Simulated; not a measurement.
# GdSi2Os2: which magnetic order is lowest

Aim: find out whether GdSi2Os2 carries moments, and which collinear order costs least.

Program: an electronic-structure code. Level of theory: PBEsol with U = 6 eV on Gd f; plane-wave spin-polarised DFT, collinear, default PAW files, self-consistent single point. Results are calculated unless marked as measured.

### 1. The starting structure

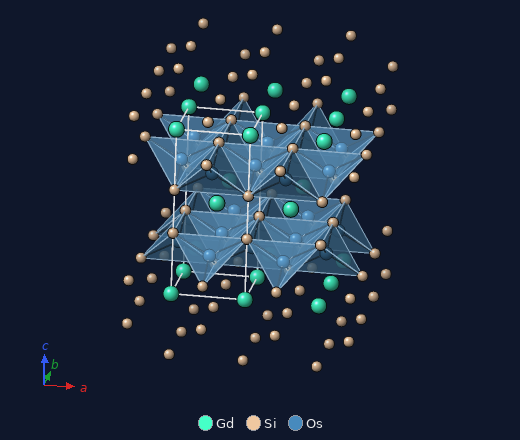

Start, viewed slightly off an axis; gadolinium teal, silicon light orange, osmium blue. 2×2×1 cells are drawn. This picture shows the conventional cell, with its axes. Some periodic images of atoms are drawn too.

### 2. Order 1, typed as ferro +

The first start has every moment pointing the same way.

Contents of input.yaml:

```yaml
crystal:
  lattice:
    - [-2.0908691846, 2.0908691846, 4.8300593166]
    - [2.0908691846, -2.0908691846, 4.8300593166]
    - [2.0908691846, 2.0908691846, -4.8300593166]
  atoms:
    - { symbol: Gd, position: [0.0, 0.0, 0.0], spin: 7.0 }
    - { symbol: Si, position: [0.63106548, 0.63106548, 0.0] }
    - { symbol: Si, position: [0.36893452, 0.36893452, 0.0] }
    - { symbol: Os, position: [0.75, 0.25, 0.5] }
    - { symbol: Os, position: [0.25, 0.75, 0.5] }
magnetization:
  spin_polarized: true
kpoints:
  mp_grid: { grid: [14, 14, 14] }
hamiltonian:
  xc: pbesol
  hubbard:
    sites: [{ species: Gd, l: f, u_eff: 6.0 }]
    projectors: ortho-atomic
scf:
  occupations: { method: fermi_dirac, width: 0.1 }
  lower_state_search: "off"
checkpoint:
  write: ground.run
  compress: false
  write_wavefunctions: false
  write_every: 100000
```

The run is started by

```bash
dft run input.yaml --threads 4 --pin off --max-ram 8192MiB --backend cpu --events-out ev --progress --plain --runs-dir out
```

Numbers of over 12 decimals in the logs are rounded to 6 here.

What it wrote:

```text
Engine: dft, aarch64-unknown-linux-gnu
Pseudopotentials: kind: paw
Pseudopotential: Gd, paw, valence charge 18, recommended cutoff 420 eV (normal), Gd.paw
Pseudopotential: Si, paw, valence charge 4, recommended cutoff 420 eV (normal), Si.paw
Pseudopotential: Os, paw, valence charge 16, recommended cutoff 420 eV (normal), Os.paw
Functional definition: PBEsol
  exchange = pbesol_x
  correlation = pbesol_c
Crystal: 5 atoms, lattice volume = 84.463 Å³
Basis set: ecut = 420 eV, 1653 PW (Γ)
Bands: 39, of which v1, the nominal top of the filled ones, is band 29 counted from 1 (28 counted from 0)
Symmetry: 16 space group operations
Space group: I4/mmm (ITA 139), of the structure as read, at distance tolerance 4.4e-5 Å
Magnetic group: BNS 139.531 (UNI 1191), of the structure as read, at distance tolerance 4.4e-5 Å
k-points: 244 of 2744
Non-local potential: Gd, projectors of the file, l = 0: 3, l = 1: 2, l = 2: 2, l = 3: 3
Non-local potential: Si, projectors of the file, l = 0: 2, l = 1: 2, l = 2: 2
Non-local potential: Os, projectors of the file, l = 0: 3, l = 1: 2, l = 2: 2, l = 3: 1
PAW form: soft (Blöchl's): semilocal exchange-correlation on the pseudo side does not see the compensation charge
PAW frozen core: Gd, regenerated for the run's functional, and the local potential with it (the file was generated under x = pbe(κ = 0.804, μ = 0.219515), c = pbe(β = 0.066725))
PAW frozen core: Si, regenerated for the run's functional, and the local potential with it (the file was generated under x = pbe(κ = 0.804, μ = 0.219515), c = pbe(β = 0.066725))
PAW frozen core: Os, regenerated for the run's functional, and the local potential with it (the file was generated under x = pbe(κ = 0.804, μ = 0.219515), c = pbe(β = 0.066725))
PAW one-centre angular grid: Gd, 590 points (default); XC on 64 Gauss nodes
PAW one-centre angular grid: Si, 110 points (default); XC on 64 Gauss nodes
PAW one-centre angular grid: Os, 590 points (default); XC on 64 Gauss nodes
Initial density: superposition of atomic densities (chi_scale 0.1, normalization cell, long waves kept (reshape's long-wave potential 0.00 eV rms))
Starting moments: Σ|m| = 7 μB on 1 of 5 sites
Initial wavefunctions: pseudopotential atomic-orbital guess
Functional: x = pbesol(κ = 0.804, μ = 0.123457), c = pbesol(β = 0.046)
SCF iter   1: F=—  HF=-32974.354424 eV  |F-HF|=—  |Δ(HF+E_count)|=         —  Δρ=1.85e-1 (↑1.56e-1 ↓1.85e-1)  dr2=3.51e0  dr2_m=2.17e1  M=7.453 μB ∫|m|=7.661 μB  β_m=1.00  ethr=3.10e-3  ⟨swp⟩=6.0  Hψ=73422  notcnv=0
preconditioner: auto → Kerker (q_TF=auto, 2.563 Å⁻¹)  [metal: Δε(μ)=0.002 eV  Ē_g=9.676 eV  σ=0.100 eV  W_gap=0.00  n_scr=30 (ndim 8)  ℏωp=25.6 eV  f_vac=0.000  D(μ)=2.76/eV (n_scr^D=14)]
spin=Collinear: Kerker preconditioning applied to the charge; magnetization (m = ρ↑ − ρ↓) channel mixes plain (no charge-response kernel on spin).
SCF iter   2: F=—  HF=-32970.051846 eV  |F-HF|=—  |Δ(HF+E_count)|=    4.30e0  Δρ=2.82e-2 (↑1.86e-2 ↓2.82e-2)  dr2=1.04e0  dr2_m=1.11e-1  M=7.254 μB ∫|m|=7.462 μB  β_m=0.30  ethr=3.10e-3  ⟨swp⟩=2.3  Hψ=39721  notcnv=0  defer=161
SCF iter   3: F=—  HF=-32973.570225 eV  |F-HF|=—  |Δ(HF+E_count)|=    3.52e0  Δρ=1.37e-2 (↑1.04e-2 ↓1.37e-2)  dr2=2.68e-1  dr2_m=6.34e-2  M=7.244 μB ∫|m|=7.416 μB  β_m=0.30  ethr=1.79e-3  ⟨swp⟩=2.0  Hψ=33269  notcnv=0  defer=161
SCF iter   4: F=—  HF=-32975.123820 eV  |F-HF|=—  |Δ(HF+E_count)|=    1.55e0  Δρ=7.73e-3 (↑5.49e-3 ↓7.73e-3)  dr2=2.72e-2  dr2_m=2.88e-2  M=7.225 μB ∫|m|=7.395 μB  β_m=0.30  ethr=4.63e-4  ⟨swp⟩=2.6  Hψ=40602  notcnv=0  defer=142
SCF iter   5: F=—  HF=-32975.832557 eV  |F-HF|=—  |Δ(HF+E_count)|=   7.09e-1  Δρ=5.50e-3 (↑5.50e-3 ↓4.37e-3)  dr2=4.02e-3  dr2_m=1.74e-2  M=7.214 μB ∫|m|=7.376 μB  β_m=0.30  ethr=4.69e-5  ⟨swp⟩=2.0  Hψ=33819  notcnv=0  defer=158
SCF iter   6: F=—  HF=-32976.176282 eV  |F-HF|=—  |Δ(HF+E_count)|=   3.44e-1  Δρ=4.03e-3 (↑4.03e-3 ↓2.62e-3)  dr2=1.86e-3  dr2_m=8.27e-3  M=7.204 μB ∫|m|=7.360 μB  β_m=0.30  ethr=6.92e-6  ⟨swp⟩=2.0  Hψ=32966  notcnv=0  defer=157
Mixer restart at iter 6: flushing history
spin-set hold released at iteration 6 (site moments contracting): the magnetisation degrees of freedom join the quasi-Newton model from the next iteration; the mixer history was flushed
SCF iter   7: F=—  HF=-32976.345272 eV  |F-HF|=—  |Δ(HF+E_count)|=   1.69e-1  Δρ=2.70e-3 (↑2.70e-3 ↓1.65e-3)  dr2=1.22e-3  dr2_m=3.47e-3  M=7.197 μB ∫|m|=7.347 μB  β_m=0.64  ethr=3.21e-6  ⟨swp⟩=2.0  Hψ=32977  notcnv=0  defer=157
SCF iter   8: F=—  HF=-32976.512324 eV  |F-HF|=—  |Δ(HF+E_count)|=   1.67e-1  Δρ=5.24e-4 (↑5.24e-4 ↓4.18e-4)  dr2=1.24e-4  dr2_m=1.60e-4  M=7.176 μB ∫|m|=7.312 μB  β_m=0.82  ethr=2.10e-6  ⟨swp⟩=3.0  Hψ=35540  notcnv=0  defer=157
SCF iter   9: F=—  HF=-32976.512420 eV  |F-HF|=—  |Δ(HF+E_count)|=   9.57e-5  Δρ=1.26e-4 (↑1.14e-4 ↓1.26e-4)  dr2=2.34e-5  dr2_m=8.10e-6  M=7.174 μB ∫|m|=7.308 μB  β_m=0.91  ethr=2.13e-7  ⟨swp⟩=2.0  Hψ=29823  notcnv=0  defer=157
SCF iter  10: F=—  HF=-32976.512443 eV  |F-HF|=—  |Δ(HF+E_count)|=   2.25e-5  Δρ=1.15e-4 (↑1.15e-4 ↓2.64e-5)  dr2=1.98e-5  dr2_m=2.29e-6  M=7.173 μB ∫|m|=7.305 μB  β_m=0.71  ethr=4.03e-8  ⟨swp⟩=2.0  Hψ=30782  notcnv=0  defer=175
SCF iter  11: F=—  HF=-32976.512429 eV  |F-HF|=—  |Δ(HF+E_count)|=   1.33e-5  Δρ=1.94e-5 (↑1.90e-5 ↓1.94e-5)  dr2=1.94e-6  dr2_m=5.36e-8  M=7.172 μB ∫|m|=7.305 μB  β_m=0.85  ethr=3.41e-8  ⟨swp⟩=2.0  Hψ=27805  notcnv=0  defer=175
SCF iter  12: F=—  HF=-32976.512429 eV  |F-HF|=—  |Δ(HF+E_count)|=   2.44e-7  Δρ=6.25e-6 (↑6.25e-6 ↓5.40e-6)  dr2=2.78e-7  dr2_m=7.20e-10  M=7.172 μB ∫|m|=7.304 μB  β_m=0.86  ethr=3.35e-9  ⟨swp⟩=2.0  Hψ=30554  notcnv=0  defer=175
SCF iter  13: F=-32976.512429 eV  HF=-32976.512429 eV  |F-HF|=1.36e-8  |Δ(HF+E_count)|=   3.62e-8  Δρ=2.19e-6 (↑1.66e-6 ↓2.19e-6)  dr2=1.56e-8  dr2_m=3.31e-10  M=7.172 μB ∫|m|=7.304 μB  ethr=1.72e-10  ⟨swp⟩=3.0  Hψ=37740  notcnv=0
SCF 1 converged in 13 iterations: F = -32976.512429 eV  dr2 = 1.56e-8
  greatest PAW one-centre occupation: 1.000 electrons in one spin orbital (limit 2), on the Os atom at site 4 (counted from 0), in its partial waves of l = 0
SCF converged after 13 iterations
Magnetization: 7.1721 μB (32.5860 up, 25.4140 down)
Absolute magnetization: 7.3046 μB (∫|ρ↑−ρ↓|, with the PAW one-centre terms)
Spin contamination: 0.0899 ħ² per cell (⟨S²⟩ above its minimum at these occupations)
Per-site moments (μB) at R_I (Å): [(7.091808, 1.317684), (-0.00568382, 0.984118), (-0.00568382, 0.984118), (-0.019576, 0.984118), (-0.019576, 0.984118)]
Free energy (F): -32976.512429 eV
Harris-Foulkes:  -32976.512429 eV  (|F-HF|=1.36e-8)
Internal energy: -32976.425852 eV  (E = F + TS)
E sigma→0 (E₀):  -32976.469141 eV
Entropy (-TS):   -0.086577 eV (-17.315 meV/atom)
Fermi energy:    16.367855 eV
--- Per-component energies (eV) ---
  E_band       = -298.189123
  E_kinetic    = 1623.182903
  E_local      = -4701.911694  (includes V_loc(G=0)·N_el)
  E_nonlocal   = 341.206684
  E_hartree    = 1957.663138
  E_xc         = -877.229086
  E_vxc        = -921.031134  (∫ρ·V_xc dr)
  E_hubbard    = 0.116828  (on-site DFT+U / exact-exchange correction)
  E_vhub       = -20.840810  (the Hubbard potential's part of the band-sum identity)
  E_paw        = -25103.686413  (= ΣΔE_a)
  E_vpaw       = -534.121868  (= ΣTr[D̂ρ^β])
  E_aug_tail   = -0.000149  (compensation charges beyond the density's cutoff)
  E_ewald      = -6216.988222
  E_core_change = 1.220158  (= ΣΔE_core)
  E_smearing   = -0.086577  (= −TS)
  E_closure    = 0.000000  (closes the sum)
  Σ components = -32976.512429   (vs F -32976.512429, Δ=0.00e0)
Occupation matrices written to <dir>
```

Elapsed: 37 s, on 4 threads of Arm Neoverse V1, shared host; peak memory 1.5 GiB.

Site moment by atom:

| atom | site moment (μB) |
| --- | --- |
| Gd1 | 7.09 |
| Si2 | -0.01 |
| Si3 | -0.01 |
| Os4 | -0.02 |
| Os5 | -0.02 |

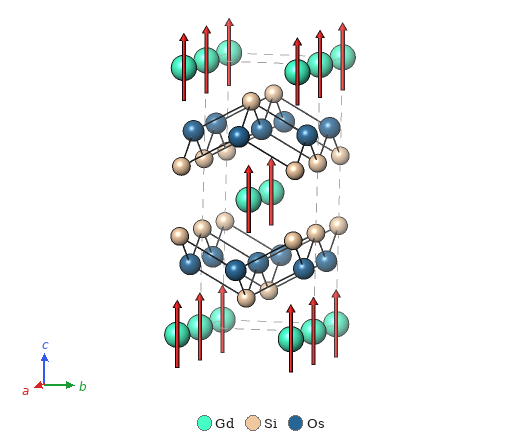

Site moment as arrows, the longest 7.09 μB. Up and down stand for the sign. Arrows give size and sign along the axis of quantisation, drawn up and down the page. 2×1×1 conventional cells are drawn. Some periodic images of atoms are drawn too.

The run ends ferromagnetic, with moments up to 7.09 μB.

### 3. Order 2, typed as antiferro q=(0,0,1/2) +−

Wavevectors q are in fractions of the reciprocal vectors of the first cell as typed.

Opposed moments come next; the k mesh has the same density, so that energies compare.

This order needs a doubled cell of 10 atoms.

input.yaml, the sections that differ from step 2:

```yaml
crystal:
  lattice:
    - [-2.0908691846, 2.0908691846, 4.8300593166]
    - [2.0908691846, -2.0908691846, 4.8300593166]
    - [4.1817383692, 4.1817383692, -9.6601186332]
  atoms:
    - { symbol: Gd, position: [0.0, 0.0, 0.0], spin: 7.0 }
    - { symbol: Gd, position: [0.0, 0.0, 0.5], spin: -7.0 }
    - { symbol: Si, position: [0.63106548, 0.63106548, 0.0] }
    - { symbol: Si, position: [0.63106548, 0.63106548, 0.5] }
    - { symbol: Si, position: [0.36893452, 0.36893452, 0.0] }
    - { symbol: Si, position: [0.36893452, 0.36893452, 0.5] }
    - { symbol: Os, position: [0.75, 0.25, 0.25] }
    - { symbol: Os, position: [0.75, 0.25, 0.75] }
    - { symbol: Os, position: [0.25, 0.75, 0.25] }
    - { symbol: Os, position: [0.25, 0.75, 0.75] }
kpoints:
  mp_grid: { grid: [14, 14, 7] }
output:
  write_density: true
  write_potential: true
  elf: true
  volumetric_format: npy
# magnetization, hamiltonian, scf, checkpoint: as in step 2
```

What it wrote:

```text
[...]
Crystal: 10 atoms, lattice volume = 168.926 Å³
Basis set: ecut = 420 eV, 3295 PW (Γ)
Bands: 78, of which v1, the nominal top of the filled ones, is band 58 counted from 1 (57 counted from 0)
Symmetry: 8 space group operations
[...]
k-points: 228 of 1372
[...]
Starting moments: Σ|m| = 14 μB on 2 of 10 sites
Starting magnetic order: antiferromagnet; a translation exchanges its spin sublattices: spin-degenerate at every k-point
[...]
SCF iter   1: F=—  HF=-65948.770977 eV  |F-HF|=—  |Δ(HF+E_count)|=         —  Δρ=1.71e-1 (↑1.71e-1 ↓1.71e-1)  dr2=7.24e0  dr2_m=4.35e1  M=0.000 μB ∫|m|=15.133 μB  β_m=1.00  ethr=3.10e-3  ⟨swp⟩=6.2  Hψ=69402  notcnv=0  defer=46
[...]
SCF iter  13: F=-65953.017805 eV  HF=-65953.017805 eV  |F-HF|=2.90e-8  |Δ(HF+E_count)|=   9.08e-8  Δρ=1.97e-6 (↑1.97e-6 ↓1.97e-6)  dr2=3.27e-8  dr2_m=8.58e-10  M=0.000 μB ∫|m|=14.469 μB  ethr=8.62e-11  ⟨swp⟩=10.5  Hψ=67760  notcnv=0
SCF 1 converged in 13 iterations: F = -65953.017805 eV  dr2 = 3.27e-8
[...]
SCF converged after 13 iterations
Magnetization: 0.0000 μB (58.0000 up, 58.0000 down)
Absolute magnetization: 14.4725 μB (∫|ρ↑−ρ↓|, with the PAW one-centre terms)
[...]
Per-site moments (μB) at R_I (Å): [(7.078276, 1.317684), (-7.078276, 1.317684), (-0.000818799, 0.984118), (0.000818799, 0.984118), (-0.000818799, 0.984118), (0.000818799, 0.984118), (1.1273446045138201e-17, 0.984118), (-2.0664133724899146e-16, 0.984118), (3.613084549217732e-17, 0.984118), (-2.534767071958828e-16, 0.984118)]
Free energy (F): -65953.017805 eV
[...]
Internal energy: -65952.841591 eV  (E = F + TS)
E sigma→0 (E₀):  -65952.929698 eV
Entropy (-TS):   -0.176214 eV (-17.621 meV/atom)
Fermi energy:    16.359611 eV
[...]
--- Band table (eV; the first three rows and the last of 456) ---
  k-point 0 ↑: bands = [... 54 lower, 15.6900, 15.8107, 15.8801, 15.9352, 15.9884, 16.0188, 16.6594, 18.5702, ... 16 higher]
  k-point 1 ↑: bands = [... 54 lower, 15.6459, 15.8800, 15.9122, 15.9474, 15.9721, 16.0975, 16.5350, 18.5765, ... 16 higher]
  k-point 2 ↑: bands = [... 54 lower, 15.6235, 15.7553, 15.8017, 15.8282, 15.8721, 16.2105, 16.3503, 18.0078, ... 16 higher]
  k-point 227 ↓: bands = [... 54 lower, 15.4537, 15.7442, 15.7755, 17.1014, 17.8591, 18.2156, 18.7434, 18.7602, ... 16 higher]
Occupation matrices written to <dir>
```

It took 91 s on 4 threads; peak memory 4.2 GiB.

Site moment by atom:

```
atom  site moment (μB)
 Gd1              7.08
 Gd2             -7.08
 Si3              0.00
 Si4              0.00
 Si5              0.00
 Si6              0.00
 Os7              0.00
 Os8              0.00
 Os9              0.00
Os10              0.00
```

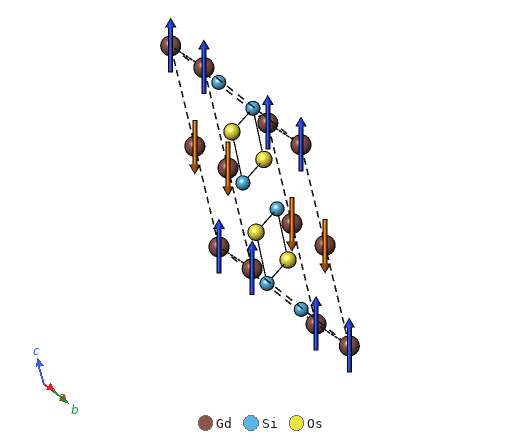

Site moment as arrows, the longest 7.08 μB. Up and down stand for the sign. Arrows give size and sign along the axis of quantisation, drawn up and down the page. The two directions have two colours. Some periodic images of atoms are drawn too.

The run ends antiferromagnetic, with moments up to 7.08 μB, 0.705 meV an atom above the first run in free energy.

### 4. Start 3: antiferro q=(0,1/2,0) +−

A self-consistent run from these starting moments shows which magnetic state they lead to.

The cell is doubled to 10 atoms to hold this order.

This run holds the same structure in another cell (b 5.663 → 11.327 Å, c 11.327 → 5.663 Å).

input.yaml, the sections that differ from step 3:

```yaml
crystal:
  lattice:
    - [-2.0908691846, 2.0908691846, 4.8300593166]
    - [4.1817383692, -4.1817383692, 9.6601186332]
    - [2.0908691846, 2.0908691846, -4.8300593166]
  atoms:
    - { symbol: Gd, position: [0.0, 0.0, 0.0], spin: 7.0 }
    - { symbol: Gd, position: [0.0, 0.5, 0.0], spin: -7.0 }
    - { symbol: Si, position: [0.63106548, 0.31553274, 0.0] }
    - { symbol: Si, position: [0.63106548, 0.81553274, 0.0] }
    - { symbol: Si, position: [0.36893452, 0.18446726, 0.0] }
    - { symbol: Si, position: [0.36893452, 0.68446726, 0.0] }
    - { symbol: Os, position: [0.75, 0.125, 0.5] }
    - { symbol: Os, position: [0.75, 0.625, 0.5] }
    - { symbol: Os, position: [0.25, 0.375, 0.5] }
    - { symbol: Os, position: [0.25, 0.875, 0.5] }
kpoints:
  mp_grid: { grid: [14, 7, 14] }
# magnetization, hamiltonian, scf, checkpoint: as in step 3
# output: removed
```

What it wrote:

```text
[...]
Crystal: 10 atoms, lattice volume = 168.926 Å³
Basis set: ecut = 420 eV, 3303 PW (Γ)
Bands: 78, of which v1, the nominal top of the filled ones, is band 58 counted from 1 (57 counted from 0)
Symmetry: 4 space group operations
[...]
k-points: 372 of 1372
[...]
Starting moments: Σ|m| = 14 μB on 2 of 10 sites
[...]
Free energy (F): -65953.018704 eV
[...]
Internal energy: -65952.842703 eV  (E = F + TS)
E sigma→0 (E₀):  -65952.930703 eV
Entropy (-TS):   -0.176001 eV (-17.600 meV/atom)
Fermi energy:    16.359847 eV
[...]
Occupation matrices written to <dir>
[key lines of the parts left out:]
SCF converged after 13 iterations
Magnetization: 0.0000 μB (58.0000 up, 58.0000 down)
```

The job ended after 2.3 min (4 threads; peak memory 6.4 GiB; 9.2 min of CPU time).

[end of part 1 of 2]

[Logs and program files are shortened in this print: banners, set-up blocks, solver, clock and traceback lines can be left out without a mark of their own.]

[Logs are printed without paths, hosts, clocks, repeated set-up lines and the standing remarks that a program may print on its own settings, such as how far it seeks lower states.]

[Hosts, paths, dates, database ids (printed as entryN), source tags and the programs' standing remarks are cut or masked in the printed files.]

[Where a cell is said to come from a database of computed structures, the database is the Materials Project.]
